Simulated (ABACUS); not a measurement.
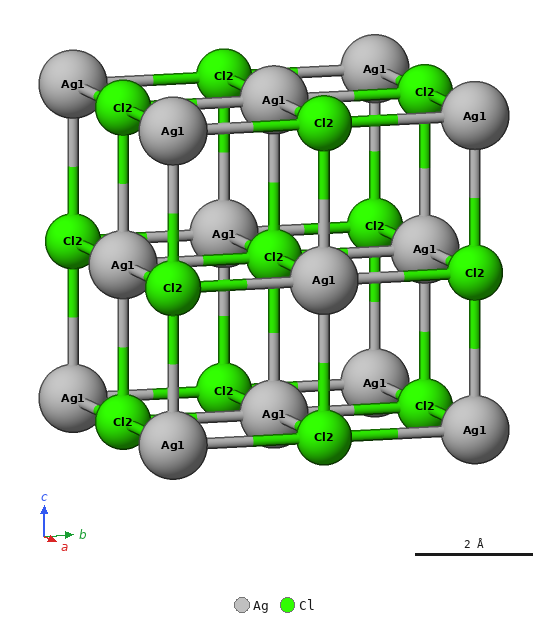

The structure as given in the input (ball-and-stick view of the cell 4 times as large as that of the calculation, set on its symmetry axes, seen slightly off an axis; atoms are numbered from 1 in the order of the input). Near neighbours in the crystal (not all of them lie inside the picture): Ag has 6 Cl at 2.73 to 2.74 Å; Cl has 6 Ag at 2.73 to 2.74 Å.

**AgCl: band-structure run**

The run: band-structure run of AgCl (Fm-3m, 2 atoms in the cell). Method and program: Kohn-Sham DFT of a periodic cell, PBEsol, PseudoDojo NC SR 0.5 PBE stringent, no spin polarisation (ABACUS 3.10.1).

The structure derives from an entry of the Crystallography Open Database. It belongs to a series of runs on one base structure; here: bands on the converged density.

The input
```
INPUT_PARAMETERS
suffix              AgCl
calculation         nscf
basis_type          pw
pseudo_dir          ./
symmetry            -1
dft_functional      pbesol
ecutwfc             82.0
pseudo_rcut         10
nspin               1
nbands              23
ks_solver           dav
smearing_method     fd
smearing_sigma      0.00367493
scf_thr             1e-08
scf_nmax            100
mixing_type         broyden
mixing_beta         0.7
init_chg            file
pw_diag_thr         1e-07
out_band            1
kpar                4
```

File STRU
```
ATOMIC_SPECIES
Ag 107.8682 Ag.upf
Cl 35.4500 Cl.upf

LATTICE_CONSTANT
1.8897261246

LATTICE_VECTORS
0.0000000000 2.7350000000 2.7350000000
2.7350000000 0.0000000000 2.7350000000
2.7350000000 2.7350000000 0.0000000000

ATOMIC_POSITIONS
Direct

Ag
0.0
1
0.0000000000 0.0000000000 0.0000000000 1 1 1

Cl
0.0
1
0.5000000000 0.5000000000 0.5000000000 1 1 1
```

File KPT
```
K_POINTS
12
Line
0.00000000 0.00000000 0.00000000 10 // G
0.50000000 0.00000000 0.50000000 10 // X
0.50000000 0.25000000 0.75000000 10 // W
0.37500000 0.37500000 0.75000000 10 // K
0.00000000 0.00000000 0.00000000 10 // G
0.50000000 0.50000000 0.50000000 10 // L
0.62500000 0.25000000 0.62500000 10 // U
0.50000000 0.25000000 0.75000000 10 // W
0.50000000 0.50000000 0.50000000 10 // L
0.37500000 0.37500000 0.75000000 1 // K
0.62500000 0.25000000 0.62500000 10 // U
0.50000000 0.00000000 0.50000000 1 // X
```

Command:
```bash
OMP_NUM_THREADS=1 mpirun -np 4 abacus > log
```

Log
```
ABACUS v3.10.1

               Atomic-orbital Based Ab-initio Computation at UStc

 ------------------------------------------------------------------------------------

 READING GENERAL INFORMATION
                           global_out_dir = OUT.AgCl/
                           global_in_card = INPUT
                               pseudo_dir = ./
                              orbital_dir =
                                    DSIZE = 4
                                    GSIZE = 1

 READING UNITCELL INFORMATION
                                    ntype = 2
                  lattice constant (Bohr) = 1.88973
              lattice constant (Angstrom) = 1

 READING ATOM TYPE 1
                               atom label = Ag
                      L=0, number of zeta = 1
                      L=1, number of zeta = 1
                      L=2, number of zeta = 1
             number of atom for this type = 1

 READING ATOM TYPE 2
                               atom label = Cl
                      L=0, number of zeta = 1
                      L=1, number of zeta = 1
                      L=2, number of zeta = 1
             number of atom for this type = 1

                        TOTAL ATOM NUMBER = 2
DIRECT COORDINATES
    atom                   x                   y                   z     mag                  vx                  vy                  vz
taud_Ag1            0.0000000000        0.0000000000        0.0000000000  0.0000        0.0000000000        0.0000000000        0.0000000000
taud_Cl1            0.5000000000        0.5000000000        0.5000000000  0.0000        0.0000000000        0.0000000000        0.0000000000

                          Volume (Bohr^3) = 276.12
                             Volume (A^3) = 40.9168

 Lattice vectors: (Cartesian coordinate: in unit of a_0)
                   +0              +2.735              +2.735
               +2.735                  +0              +2.735
               +2.735              +2.735                  +0
 Reciprocal vectors: (Cartesian coordinate: in unit of 2 pi/a_0)
            -0.182815           +0.182815           +0.182815
            +0.182815           -0.182815           +0.182815
            +0.182815           +0.182815           -0.182815
 The esolver type has been set to : ksdft_pw

                PAO radial cut off (Bohr) = 10

 Read in pseudopotential file is Ag.upf
                     pseudopotential type = NC
          exchange-correlation functional = PBE
                 nonlocal core correction = 1
                        valence electrons = 19
                                     lmax = 2
                           number of zeta = 4
                     number of projectors = 6
                           L of projector = 0
                           L of projector = 0
                           L of projector = 1
                           L of projector = 1
                           L of projector = 2
                           L of projector = 2
 XC functional updated to : pbesol
          exchange-correlation functional = PBESOL
                PAO radial cut off (Bohr) = 10

 Read in pseudopotential file is Cl.upf
                     pseudopotential type = NC
          exchange-correlation functional = PBE
                 nonlocal core correction = 1
                        valence electrons = 7
                                     lmax = 2
                           number of zeta = 2
                     number of projectors = 6
                           L of projector = 0
                           L of projector = 0
                           L of projector = 1
                           L of projector = 1
                           L of projector = 2
                           L of projector = 2
 XC functional updated to : pbesol
          exchange-correlation functional = PBESOL
     initial pseudo atomic orbital number = 14

 SETUP THE ELECTRONS NUMBER
            electron number of element Ag = 19
      total electron number of element Ag = 19
            electron number of element Cl = 7
      total electron number of element Cl = 7
            AUTOSET number of electrons:  = 26
                           occupied bands = 13
                                   NBANDS = 23
                                   NLOCAL = 18

%%%%%%%%%%%%%%%%%%%%%%%%%%%%%%%%%%%%%%%%%%%%%%%%%%%%%%%%%%%%%%%%%%%%%%%%%%%%%%%%%%%%%%%%%%%%%%%%%%%%%%%%%%
 Warning: the number of valence electrons in pseudopotential > 11 for Ag: [Kr] 4d10 5s1
 Pseudopotentials with additional electrons can yield (more) accurate outcomes, but may be less efficient.
 If you're confident that your chosen pseudopotential is appropriate, you can safely ignore this warning.
%%%%%%%%%%%%%%%%%%%%%%%%%%%%%%%%%%%%%%%%%%%%%%%%%%%%%%%%%%%%%%%%%%%%%%%%%%%%%%%%%%%%%%%%%%%%%%%%%%%%%%%%%%

 SETUP THE PLANE WAVE BASIS
 energy cutoff for charge/potential (unit:Ry) = 328
            fft grid for charge/potential = [ 45, 45, 45 ]
                        fft grid division = [ 1, 1, 1 ]
        big fft grid for charge/potential = [ 45, 45, 45 ]
                                     nbxx = 91125
                                     nrxx = 91125

 SETUP PLANE WAVES FOR CHARGE/POTENTIAL
                    number of plane waves = 27581
                         number of sticks = 1201

 PARALLEL PW FOR CHARGE/POTENTIAL
     PROC   COLUMNS(POT)             PW
        1           1201          27581
 --------------- sum -------------------
        1           1201          27581
                            number of |g| = 298
                                  max |g| = 29.5446
                                  min |g| = 0

----------- Double Check Mixing Parameters Begin ------------
mixing_type: broyden
mixing_beta: 0.7
mixing_gg0: 1
mixing_gg0_min: 0.1
mixing_ndim: 8
----------- Double Check Mixing Parameters End ------------

 SETUP K-POINTS
                                    nspin = 1
                                   nkstot = 102
K-POINTS DIRECT COORDINATES
 KPOINTS    DIRECT_X    DIRECT_Y    DIRECT_Z  WEIGHT
       1  0.00000000  0.00000000  0.00000000  1.0000
       2  0.05000000  0.00000000  0.05000000  1.0000
       3  0.10000000  0.00000000  0.10000000  1.0000
       4  0.15000000  0.00000000  0.15000000  1.0000
       5  0.20000000  0.00000000  0.20000000  1.0000
       6  0.25000000  0.00000000  0.25000000  1.0000
       7  0.30000000  0.00000000  0.30000000  1.0000
       8  0.35000000  0.00000000  0.35000000  1.0000
       9  0.40000000  0.00000000  0.40000000  1.0000
      10  0.45000000  0.00000000  0.45000000  1.0000
      11  0.50000000  0.00000000  0.50000000  1.0000
      12  0.50000000  0.02500000  0.52500000  1.0000
      13  0.50000000  0.05000000  0.55000000  1.0000
      14  0.50000000  0.07500000  0.57500000  1.0000
      15  0.50000000  0.10000000  0.60000000  1.0000
      16  0.50000000  0.12500000  0.62500000  1.0000
      17  0.50000000  0.15000000  0.65000000  1.0000
      18  0.50000000  0.17500000  0.67500000  1.0000
      19  0.50000000  0.20000000  0.70000000  1.0000
      20  0.50000000  0.22500000  0.72500000  1.0000
      21  0.50000000  0.25000000  0.75000000  1.0000
      22  0.48750000  0.26250000  0.75000000  1.0000
      23  0.47500000  0.27500000  0.75000000  1.0000
      24  0.46250000  0.28750000  0.75000000  1.0000
      25  0.45000000  0.30000000  0.75000000  1.0000
      26  0.43750000  0.31250000  0.75000000  1.0000
      27  0.42500000  0.32500000  0.75000000  1.0000
      28  0.41250000  0.33750000  0.75000000  1.0000
      29  0.40000000  0.35000000  0.75000000  1.0000
      30  0.38750000  0.36250000  0.75000000  1.0000
[... 72 further k points ...]

           k-point number in this process = 26
       minimum distributed K point number = 25

[... K-POINTS CARTESIAN COORDINATES: 26 rows ...]

[... K-POINTS DIRECT COORDINATES: 26 rows ...]

 SETUP PLANE WAVES FOR WAVE FUNCTIONS
     energy cutoff for wavefunc (unit:Ry) = 82
              fft grid for wave functions = [ 45, 45, 45 ]
                    number of plane waves = 4285
                         number of sticks = 349

 PARALLEL PW FOR WAVE FUNCTIONS
     PROC   COLUMNS(POT)             PW
        1            349           4285
 --------------- sum -------------------
        1            349           4285

 SETUP NONLOCAL PSEUDOPOTENTIALS IN PLANE WAVE BASIS
 Ag non-local projectors:
 projector 1 L=0
 projector 2 L=0
 projector 3 L=1
 projector 4 L=1
 projector 5 L=2
 projector 6 L=2
 Cl non-local projectors:
 projector 1 L=0
 projector 2 L=0
 projector 3 L=1
 projector 4 L=1
 projector 5 L=2
 projector 6 L=2
      TOTAL NUMBER OF NONLOCAL PROJECTORS = 36

 Init Non-Local PseudoPotential table :
 Init Non-Local-Pseudopotential done.

                                     npwx = 3495

 Make real space PAO into reciprocal space.
       max mesh points in Pseudopotential = 1001
     dq(describe PAO in reciprocal space) = 0.01
                                    max q = 1091

 number of pseudo atomic orbitals for Ag is 4
WARNING: norm of atomic wavefunction # 4 of atomic type Ag is 0.999773, renormalized

 number of pseudo atomic orbitals for Cl is 2

 -------------------------------------------
 NONSELF-CONSISTENT
 -------------------------------------------
                                 init_chg = file
 try to read charge from file
 Read in the charge density: OUT.AgCl//AgCl-CHARGE-DENSITY.restart

 PW ALGORITHM --------------- ION=   1  ELEC=   1--------------------------------
 k(1/102) Iter steps (avg)=9 threshold=1e-07
 k(2/102) Iter steps (avg)=8 threshold=1e-07
 k(3/102) Iter steps (avg)=8 threshold=1e-07
 k(4/102) Iter steps (avg)=9 threshold=1e-07
 k(5/102) Iter steps (avg)=10 threshold=1e-07
 k(6/102) Iter steps (avg)=11 threshold=1e-07
 k(7/102) Iter steps (avg)=12 threshold=1e-07
 k(8/102) Iter steps (avg)=14 threshold=1e-07
 k(9/102) Iter steps (avg)=30 threshold=1e-07
 k(10/102) Iter steps (avg)=19 threshold=1e-07
 k(11/102) Iter steps (avg)=17 threshold=1e-07
 k(12/102) Iter steps (avg)=19 threshold=1e-07
 k(13/102) Iter steps (avg)=21 threshold=1e-07
 k(14/102) Iter steps (avg)=19 threshold=1e-07
 k(15/102) Iter steps (avg)=23 threshold=1e-07
 k(16/102) Iter steps (avg)=24 threshold=1e-07
 k(17/102) Iter steps (avg)=29 threshold=1e-07
 k(18/102) Iter steps (avg)=36 threshold=1e-07
 k(19/102) Iter steps (avg)=28 threshold=1e-07
 k(20/102) Iter steps (avg)=31 threshold=1e-07
 k(21/102) Iter steps (avg)=22 threshold=1e-07
 k(22/102) Iter steps (avg)=24 threshold=1e-07
 k(23/102) Iter steps (avg)=21 threshold=1e-07
 k(24/102) Iter steps (avg)=19 threshold=1e-07
 k(25/102) Iter steps (avg)=19 threshold=1e-07
 k(26/102) Iter steps (avg)=15 threshold=1e-07
[... levels at 26 k points of this process ...]

 Density error is 0.00000000000
                          Error Threshold = 1.00000000000e-07
----------------------------------------------------------
     Energy           Rydberg                 eV
----------------------------------------------------------
 E_KohnSham     -342.4244986336      -4658.9243162107
 E_KS(sigma->0) -342.4244965634      -4658.9242880441
 E_Harris       -342.4244986336      -4658.9243162107
 E_band         -25.4871588871       -346.7705866961
 E_one_elec     -176.4965665172      -2401.3589820693
 E_Hartree      98.7850218426        1344.0391741137
 E_xc           -54.8160766447       -745.8109843729
 E_Ewald        -209.8968731739      -2855.7934675490
 E_entropy(-TS) -0.0000041404        -0.0000563332
 E_descf        0.0000000000         0.0000000000
 E_exx          0.0000000000         0.0000000000
 E_Fermi        0.6733006038         9.1607246784
----------------------------------------------------------

 charge density convergence is achieved
 final etot is -4658.9243162 eV
 EFERMI = 9.1607246784 eV

 STATE ENERGY(eV) AND OCCUPATIONS    NSPIN == 1
 1/26 kpoint (Cartesian) = 0.0000 0.0000 0.0000 (3479 pws)
       1       -81.1114      0.0196078
       2       -44.6435      0.0196078
       3       -44.6435      0.0196078
       4       -44.6435      0.0196078
       5       -6.68536      0.0196078
       6        6.10632      0.0196078
       7        6.10632      0.0196078
       8        6.10632      0.0196078
       9        6.14829      0.0196078
      10        6.14829      0.0196078
      11        6.26525      0.0196078
      12        6.26525      0.0196078
      13        6.26525      0.0196078
      14        9.48215    3.16108e-05
      15        19.3160        0.00000
      16        19.3160        0.00000
      17        19.3160        0.00000
      18        20.8214        0.00000
      19        22.1945        0.00000
      20        22.1945        0.00000
      21        22.1945        0.00000
      22        22.2295        0.00000
      23        22.2295        0.00000

 2/26 kpoint (Cartesian) = 0.0000 0.018282 0.0000 (3487 pws)
       1       -81.1114      0.0196078
       2       -44.6436      0.0196078
       3       -44.6435      0.0196078
       4       -44.6435      0.0196078
       5       -6.67021      0.0196078
       6        5.65597      0.0196078
       7        5.97490      0.0196078
       8        5.97490      0.0196078
       9        6.09688      0.0196078
      10        6.15342      0.0196078
      11        6.39877      0.0196078
      12        6.39877      0.0196078
      13        6.65914      0.0196078
      14        9.67657    6.48404e-07
      15        19.0273    3.91433e-88
      16        19.2112        0.00000
      17        19.2112        0.00000
      18        20.7446        0.00000
      19        21.2123        0.00000
      20        22.2528        0.00000
      21        22.3993        0.00000
      22        22.3993        0.00000
      23        23.5275        0.00000

 3/26 kpoint (Cartesian) = 0.0000 0.036563 0.0000 (3491 pws)
       1       -81.1114      0.0196078
       2       -44.6438      0.0196078
       3       -44.6436      0.0196078
       4       -44.6436      0.0196078
       5       -6.62672      0.0196078
       6        5.09951      0.0196078
       7        5.80340      0.0196078
       8        5.80340      0.0196078
       9        6.06955      0.0196078
      10        6.16833      0.0196078
      11        6.57392      0.0196078
      12        6.57392      0.0196078
      13        6.96186      0.0196078
      14        10.2067    1.61107e-11
      15        18.5173    1.05217e-83
      16        18.9880    8.57736e-88
      17        18.9880    8.57735e-88
      18        19.2611        0.00000
      19        22.0268        0.00000
      20        22.3229        0.00000
      21        22.9166        0.00000
      22        22.9166        0.00000
      23        24.5490        0.00000

 4/26 kpoint (Cartesian) = 0.0000 0.054845 0.0000 (3475 pws)
       1       -81.1114      0.0196078
       2       -44.6442      0.0196078
       3       -44.6438      0.0196078
       4       -44.6438      0.0196078
       5       -6.56048      0.0196078
       6        4.60237      0.0196078
       7        5.65484      0.0196078
       8        5.65484      0.0196078
       9        6.02714      0.0196078
      10        6.19163      0.0196078
      11        6.72080      0.0196078
      12        6.72080      0.0196078
      13        7.14688      0.0196078
      14        10.9339    7.78288e-18
      15        17.8699    4.42349e-78
      16        18.0257    1.95826e-79
      17        18.7885    4.63659e-86
      18        18.7885    4.63659e-86
      19        22.4401        0.00000
      20        23.0198        0.00000
      21        23.5824        0.00000
      22        23.5824        0.00000
      23        25.2448        0.00000

 5/26 kpoint (Cartesian) = 0.0000 0.073126 0.0000 (3495 pws)
       1       -81.1114      0.0196078
       2       -44.6447      0.0196078
       3       -44.6440      0.0196078
       4       -44.6440      0.0196078
       5       -6.47997      0.0196078
       6        4.20931      0.0196078
       7        5.53996      0.0196078
       8        5.53996      0.0196078
       9        5.97397      0.0196078
      10        6.22111      0.0196078
      11        6.82076      0.0196078
      12        6.82076      0.0196078
      13        7.25405      0.0196078
      14        11.6726    2.98496e-24
      15        16.6969    6.83036e-68
      16        17.5996    9.83985e-76
      17        18.6987    2.79596e-85
      18        18.6987    2.79596e-85
      19        22.6043        0.00000
      20        24.1347        0.00000
      21        24.2527        0.00000
      22        24.2527        0.00000
      23        25.7225        0.00000

 6/26 kpoint (Cartesian) = 0.0000 0.091408 0.0000 (3479 pws)
       1       -81.1114      0.0196078
       2       -44.6452      0.0196078
       3       -44.6442      0.0196078
       4       -44.6442      0.0196078
       5       -6.39516      0.0196078
       6        3.94437      0.0196078
       7        5.46285      0.0196078
       8        5.46285      0.0196078
       9        5.91542      0.0196078
      10        6.25397      0.0196078
      11        6.86503      0.0196078
      12        6.86503      0.0196078
      13        7.29948      0.0196078
      14        12.1588    1.78506e-28
      15        15.9610    1.68233e-61
      16        17.2472    1.13328e-72
      17        18.7573    8.65818e-86
      18        18.7573    8.65818e-86
      19        22.8135        0.00000
      20        24.7629        0.00000
      21        24.7629        0.00000
      22        25.3493        0.00000
      23        26.1023        0.00000

[... levels at 20 further k points ...]

 --------------------------------------------
 !FINAL_ETOT_IS -4658.924316210700 eV
 --------------------------------------------

 Output bands in file: OUT.AgCl/BANDS_1.dat
```

Results in brief

```csv
quantity,value
outcome,converged
space group (tolerance 0.01 Å),Fm-3m (225)
electrons treated,26
Fermi energy of the self-consistent step,9.191 eV
gap on the band path,0.72 eV
hardware,"4 threads of Intel Xeon (Sapphire Rapids), 16 GiB of memory available, shared host"
wall time,12 s (CPU time 46 s)
peak memory,0.44 GiB
```
